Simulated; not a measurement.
**Single-point calculation, with input and output: NaZr₅**

The run: single-point calculation of NaZr₅ (slab, 6 atoms in the cell). Method and program: DFT LDA, scalar-relativistic, plane waves, PAW, no spin polarisation.

The structure derives from an entry of the Crystallography Open Database. Figures and captions count atoms from 1; the log counts them from 0 in places.

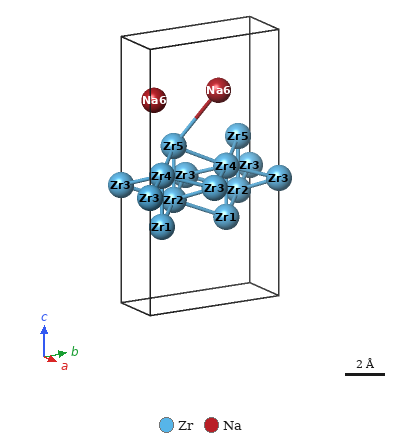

Fig. 1: The input geometry (ball-and-stick view of the 1 × 2 repeat of the cell, with the vacuum cut short, seen slightly off an axis; atoms are numbered from 1 in the order of the input).

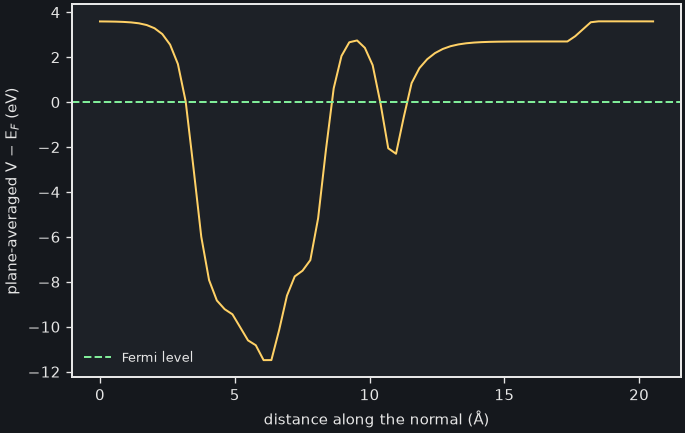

Fig. 2: Plane average of the electrostatic potential energy of an electron across the cell, from the Fermi level. The vacuum level lies 2.70 eV above the Fermi level on the upper side and 3.60 eV on the lower.

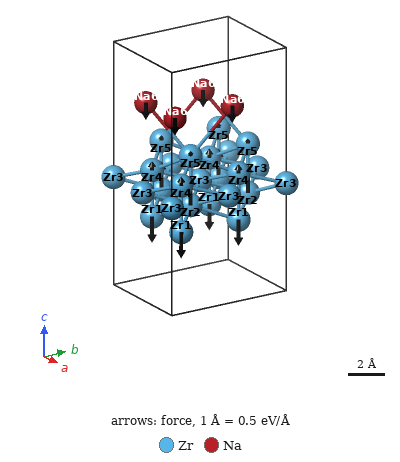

Fig. 3: Forces on the atoms as black arrows (ball-and-stick view of the 2 × 2 repeat of the cell, with the vacuum cut short, seen slightly off an axis; atoms are numbered from 1 in the order of the input); the smallest are left out. The largest act on Zr2 (0.82 eV/Å); Zr1 (0.75 eV/Å); Na6 (0.49 eV/Å); Zr4 (0.27 eV/Å). The geometry is not a stationary point of this energy.

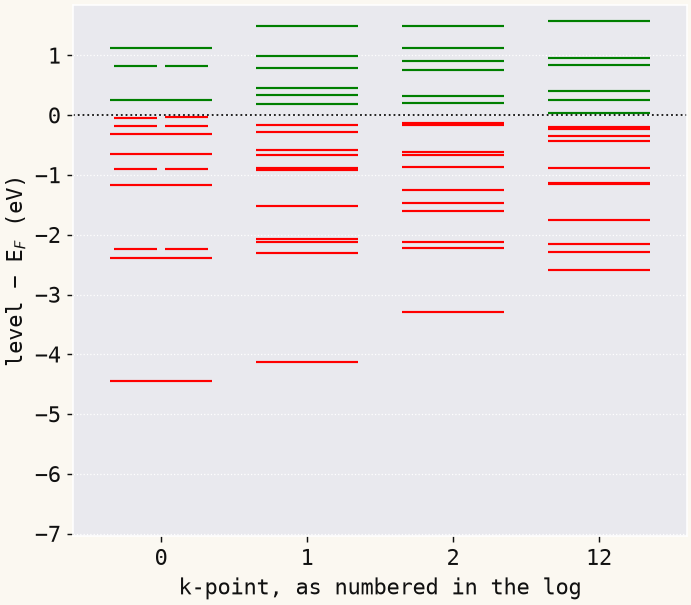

Fig. 4: Kohn–Sham levels near the Fermi level (dotted) at the few k-points that the log prints; levels within 0.02 eV of each other stand side by side. The system is metallic on the full mesh.

The input and output of the run follow.

**Input file**
```yaml
crystal:
  lattice:
    - [4.9237470465, 0.0, 0.0]
    - [-2.4618735233, 4.2640900241, 0.0]
    - [0.0, 0.0, 20.8069430198]
  atoms:
    - { symbol: Zr, position: [0.6666666667, 0.3333333333, 0.1922435216] }
    - { symbol: Zr, position: [0.3333333333, 0.6666666667, 0.2405473814] }
    - { symbol: Zr, position: [0.0, 0.0, 0.283618853] }
    - { symbol: Zr, position: [0.6666666667, 0.3333333333, 0.3199330882] }
    - { symbol: Zr, position: [0.3333333333, 0.6666666667, 0.3752085548] }
    - { symbol: Na, position: [0.8888888889, 0.1111111111, 0.5213136312] }
basis:
  ecutwfc: 420
kpoints:
  mp_grid: { grid: [6, 6, 1] }
hamiltonian:
  xc: lda
scf:
  occupations: { method: gaussian, width: 0.1 }
output:
  forces: true
  eigenvalues: true
efield:
  axis: 3
  dipole_correction: true
  ramp_width: 0.04
```

Launch command:
```bash
dft run input.yaml --threads 1 --pin off --max-ram 3072MiB --backend cpu --events-out ev --progress --plain --runs-dir out
```

**Output**
```
Engine: dft, aarch64-unknown-linux-gnu
Pseudopotentials: kind: paw
Pseudopotential: Zr, paw, valence charge 12, recommended cutoff 420 eV (normal), Zr.paw
Pseudopotential: Na, paw, valence charge 9, recommended cutoff 420 eV (normal), Na.paw
Functional definition: SPW92
  exchange = slater_x
  correlation = pw_c
Crystal: 6 atoms, lattice volume = 436.848 Å³
Basis set: ecut = 420 eV, 8535 PW (Γ)
Bands: 42, of which v1, the nominal top of the filled ones, is band 35 counted from 1 (34 counted from 0)
Symmetry: 2 space group operations
Space group: Cm (ITA 8), of the structure as read, at distance tolerance 7.6e-5 Å
k-points: 13 of 36 (time reversal used)
Non-local potential: Zr, projectors of the file, l = 0: 3, l = 1: 2, l = 2: 2, l = 3: 2
Non-local potential: Na, projectors of the file, l = 0: 3, l = 1: 2, l = 2: 1
PAW form: soft (Blöchl's): semilocal exchange-correlation on the pseudo side does not see the compensation charge
PAW frozen core: Zr, regenerated for the run's functional, and the local potential with it (the file was generated under x = pbe(κ = 0.804, μ = 0.2195149727645171), c = pbe(β = 0.06672455060314922))
PAW frozen core: Na, regenerated for the run's functional, and the local potential with it (the file was generated under x = pbe(κ = 0.804, μ = 0.2195149727645171), c = pbe(β = 0.06672455060314922))
PAW one-centre angular grid: Zr, 590 points (default); XC on 64 Gauss nodes
PAW one-centre angular grid: Na, 110 points (default); XC on 64 Gauss nodes
Initial density: superposition of atomic densities (neutral atoms: chi_scale 0, normalization atom), corrected by the library's trained network
Initial wavefunctions: pseudopotential atomic-orbital guess
Functional: x = slater, c = lda
SCF iter   1: F=—  HF=-21848.526975 eV  |F-HF|=—  |Δ(HF+E_count)|=         —  Δρ=6.64e-3  dr2=3.11e0  ethr=1.77e-3  p=0.033 e·Å  D=1.37e-2 V/Å  ΔV_dip=-0.29 eV  dr2_dipole=1.72e0  V_vac-E_F(+/−)=3.32/3.61 eV  ⟨swp⟩=8.8  Hψ=2595  notcnv=0
efield: sawtooth ramp at fractional position 0.8368 (placed from the atoms, in the widest stretch of the axis that holds none; the zero of the levels goes with the place), width 0.0400; the density the first Hamiltonian is built on has a dipole p = 0.033 e·Å; the dipole correction subtracts the counter field D = 1.37e-2 V/Å, which shifts the + side's vacuum level by -0.29 eV against the − side's; the planar-averaged density in the ramp window peaks in size at 5.9e-5 e/Å³
preconditioner: auto → LDOS  [metal: Δε(μ)=0.025 eV  Ē_g=2.264 eV  σ=0.100 eV  W_gap=0.14  n_scr=66 (ndim 8)  ℏωp=8.1 eV  f_vac=0.520  D(μ)=6.89/eV (n_scr^D=40)  β→1.0]
SCF iter   2: F=—  HF=-21848.420303 eV  |F-HF|=—  |Δ(HF+E_count)|=   1.07e-1  Δρ=3.77e-3  dr2=7.53e-1  ethr=1.77e-3  p=0.123 e·Å  D=5.11e-2 V/Å  ΔV_dip=-1.06 eV  dr2_dipole=2.60e-1  V_vac-E_F(+/−)=2.63/3.69 eV  ⟨swp⟩=2.5  Hψ=689  notcnv=0  defer=10
SCF iter   3: F=—  HF=-21848.406597 eV  |F-HF|=—  |Δ(HF+E_count)|=   1.37e-2  Δρ=1.54e-3  dr2=8.60e-2  ethr=1.09e-3  p=0.108 e·Å  D=4.47e-2 V/Å  ΔV_dip=-0.93 eV  dr2_dipole=9.71e-3  V_vac-E_F(+/−)=2.66/3.59 eV  ⟨swp⟩=1.3  Hψ=540  notcnv=0  defer=10
SCF iter   4: F=—  HF=-21848.404051 eV  |F-HF|=—  |Δ(HF+E_count)|=   2.55e-3  Δρ=2.71e-4  dr2=7.51e-4  ethr=1.25e-4  p=0.104 e·Å  D=4.32e-2 V/Å  ΔV_dip=-0.90 eV  dr2_dipole=2.85e-5  V_vac-E_F(+/−)=2.70/3.60 eV  ⟨swp⟩=1.0  Hψ=536  notcnv=0  defer=10
SCF iter   5: F=—  HF=-21848.404177 eV  |F-HF|=—  |Δ(HF+E_count)|=   1.27e-4  Δρ=1.01e-4  dr2=6.97e-5  ethr=1.09e-6  p=0.104 e·Å  D=4.30e-2 V/Å  ΔV_dip=-0.89 eV  dr2_dipole=1.50e-6  V_vac-E_F(+/−)=2.71/3.60 eV  ⟨swp⟩=2.1  Hψ=718  notcnv=0  defer=10
SCF iter   6: F=—  HF=-21848.404181 eV  |F-HF|=—  |Δ(HF+E_count)|=   3.89e-6  Δρ=2.23e-5  dr2=4.44e-6  ethr=1.01e-7  p=0.104 e·Å  D=4.30e-2 V/Å  ΔV_dip=-0.90 eV  dr2_dipole=8.21e-7  V_vac-E_F(+/−)=2.70/3.60 eV  ⟨swp⟩=2.0  Hψ=726  notcnv=0  defer=10
SCF iter   7: F=—  HF=-21848.404183 eV  |F-HF|=—  |Δ(HF+E_count)|=   1.25e-6  Δρ=1.03e-5  dr2=1.45e-6  ethr=6.43e-9  p=0.104 e·Å  D=4.31e-2 V/Å  ΔV_dip=-0.90 eV  dr2_dipole=8.71e-8  V_vac-E_F(+/−)=2.70/3.60 eV  ⟨swp⟩=2.2  Hψ=926  notcnv=0  defer=10
SCF iter   8: F=—  HF=-21848.404182 eV  |F-HF|=—  |Δ(HF+E_count)|=   8.97e-8  Δρ=3.06e-6  dr2=1.29e-7  ethr=2.10e-9  p=0.104 e·Å  D=4.30e-2 V/Å  ΔV_dip=-0.90 eV  dr2_dipole=8.22e-9  V_vac-E_F(+/−)=2.70/3.60 eV  ⟨swp⟩=2.0  Hψ=770  notcnv=0  defer=10
SCF iter   9: F=-21848.404182 eV  HF=-21848.404182 eV  |F-HF|=2.76e-9  |Δ(HF+E_count)|=   6.22e-9  Δρ=1.03e-6  dr2=1.02e-8  ethr=1.45e-10  p=0.104 e·Å  D=4.30e-2 V/Å  ΔV_dip=-0.90 eV  dr2_dipole=1.70e-10  V_vac-E_F(+/−)=2.70/3.60 eV  ⟨swp⟩=17.0  Hψ=2226  notcnv=0
WARN: efield: at this solve's end the planar-averaged density reaches 1.15e-5 e/Å³ inside the ramp window [0.7887, 0.9248] (bound 1e-5 e/Å³); by the running means of the window's planes the mean density over a ramp is at most 1.06e-5 e/Å³, which is held to the bound (the quickstart, § The vacuum guard, A window that rings); the window's nearer edge stands 5.56 Å from this solve's nearest atom along the axis. Its work functions, free energy, forces, stress, dipole, levels and responses can be off, and this figure does not tell by how much. A short vacuum, a low `basis.ecutwfc` or `basis.ecutrho_ratio` and negative occupations (`scf.occupations.method`) can put density there. See the manual's quickstart, § The vacuum guard
SCF 1 converged in 9 iterations: F = -21848.404182 eV  dr2 = 1.02e-8
  greatest PAW one-centre occupation: 0.999 electrons in one spin orbital (limit 2), on the Na atom at site 5 (counted from 0), in its partial waves of l = 0
SCF converged after 9 iterations
Free energy (F): -21848.404182 eV
Harris-Foulkes:  -21848.404182 eV  (|F-HF|=2.76e-9)
Internal energy: -21848.370292 eV  (E = F + TS)
E sigma→0 (E₀):  -21848.387237 eV
Entropy (-TS):   -0.033891 eV (-5.648 meV/atom)
Fermi energy:    1.736824 eV
Dipole field:    D = 0.043033 V/Å  (p = 0.103889 e·Å, saw-weighted, corrected)
Work function:   Φ+ = 2.7034 eV   Φ− = 3.5989 eV
Levels:          The Fermi level and band energies are counted from a zero that moves with the ramp; work functions are not
Vacuum region:   at the solve's end the planar-averaged density reaches 1.15e-5 e/Å³ inside the ramp window [0.7887, 0.9248] (bound 1e-5 e/Å³); by the running means of the window's planes the mean density over a ramp is at most 1.06e-5 e/Å³, which is held to the bound (the quickstart, § The vacuum guard, A window that rings)
--- Per-component energies (eV) ---
  E_band       = -1445.607108
  E_kinetic    = 1786.125349
  E_local      = -36840.215433  (includes V_loc(G=0)·N_el)
  E_nonlocal   = 547.234637
  E_hartree    = 17257.479143
  E_xc         = -833.873720
  E_vxc        = -994.136377  (∫ρ·V_xc dr)
  E_paw        = -14493.434086  (= ΣΔE_a)
  E_vpaw       = -462.246592  (= ΣTr[D̂ρ^β])
  E_aug_tail   = 0.000104  (compensation charges beyond the density's cutoff)
  E_efield     = 0.002235  (sawtooth field / dipole correction)
  E_vefield    = 2.679228  (∫n·V_field dr)
  E_ewald      = 10726.318585
  E_core_change = 1.992895  (= ΣΔE_core)
  E_smearing   = -0.033891  (= −TS)
  E_closure    = 0.000000  (closes the sum)
  Σ components = -21848.404182   (vs F -21848.404182, Δ=0.00e0)
--- Forces (eV/Å), atoms counted from 1 ---
  atom   1  Zr     0.01235470    -0.00713299    -0.74584639
  atom   2  Zr     0.00108160    -0.00062446     0.81821402
  atom   3  Zr    -0.03188576     0.01840925     0.00828057
  atom   4  Zr     0.02329217    -0.01344774     0.26699957
  atom   5  Zr    -0.01025627     0.00592146     0.14182254
  atom   6  Na     0.00541423    -0.00312590    -0.48961055
  max |Σ_I F_I| component: 1.40e-4 eV/Å
--- Band table (eV; the first three rows and the last of 13) ---
  k-point 0: bands = ["-51.2797", "-47.1300", "-47.0534", "-46.5667", "-46.1949", "-46.1194", "-25.4937", "-25.3279", "-25.2911", "-25.2885", "-25.1993", "-25.1967", "-24.9525", "-24.9517", "-24.6345", "-24.3764", "-24.3754", "-24.2457", "-24.0179", "-23.9655", "-23.9645", "-23.7757", "-23.7752", "-23.7711", "-2.7152", "-0.6584", "-0.5073", "-0.5067", "0.5761", "0.8317", "0.8349", "1.0882", "1.4216", "1.5551", "1.5602", "1.6918", "1.6992", "1.9833", "2.5591", "2.5624", "2.8609", "4.1532"]
  k-point 1: bands = ["-51.2797", "-47.1285", "-47.0519", "-46.5599", "-46.2001", "-46.1248", "-25.5086", "-25.3488", "-25.3357", "-25.3025", "-25.2098", "-25.1916", "-24.9201", "-24.8825", "-24.6658", "-24.3401", "-24.3148", "-24.2346", "-24.0439", "-24.0061", "-23.9723", "-23.7757", "-23.7754", "-23.7712", "-2.3954", "-0.5608", "-0.3840", "-0.3350", "0.2182", "0.8128", "0.8448", "1.0665", "1.1515", "1.4568", "1.5719", "1.9236", "2.0665", "2.1847", "2.5308", "2.7342", "3.2285", "3.7821"]
  k-point 2: bands = ["-51.2797", "-47.1257", "-47.0489", "-46.5450", "-46.2118", "-46.1355", "-25.5420", "-25.4116", "-25.3794", "-25.2831", "-25.2227", "-25.1832", "-24.8789", "-24.8074", "-24.6735", "-24.2871", "-24.2623", "-24.2187", "-24.1217", "-24.0017", "-23.9946", "-23.7758", "-23.7756", "-23.7714", "-1.5602", "-0.4806", "-0.3824", "0.1309", "0.2667", "0.4801", "0.8749", "1.0651", "1.1259", "1.5770", "1.6077", "1.9470", "2.0558", "2.4853", "2.6377", "2.8667", "3.2351", "3.6786"]
  k-point 12: bands = ["-51.2797", "-47.1244", "-47.0474", "-46.5368", "-46.2184", "-46.1409", "-25.5589", "-25.4428", "-25.3891", "-25.2608", "-25.2258", "-25.1836", "-24.8633", "-24.7884", "-24.6559", "-24.3762", "-24.2177", "-24.1693", "-24.1232", "-24.0133", "-23.9944", "-23.7756", "-23.7755", "-23.7720", "-0.8520", "-0.5602", "-0.4156", "-0.0204", "0.5804", "0.6038", "0.8480", "1.3086", "1.3841", "1.5003", "1.5392", "1.7789", "1.9858", "2.1468", "2.5754", "2.6984", "3.3113", "3.6310"]
```

**Summary**

- outcome: converged
- electrons treated: 69
- free energy: −21848.4042 eV
- work function, top face: 2.70 eV
- work function, bottom face: 3.60 eV
- Fermi energy: 1.737 eV
- gap on the k-point mesh: none (metallic)
- work function (upper face): 2.70 eV
- largest force (length of the vector): 0.818 eV/Å
- hardware: 1 thread of Arm Neoverse V1, 24 GiB of memory available, shared host
- wall time: 22 s
- peak memory: 0.52 GiB

Warnings of the run: the density in the vacuum is higher than it should be, so vacuum levels may be off.
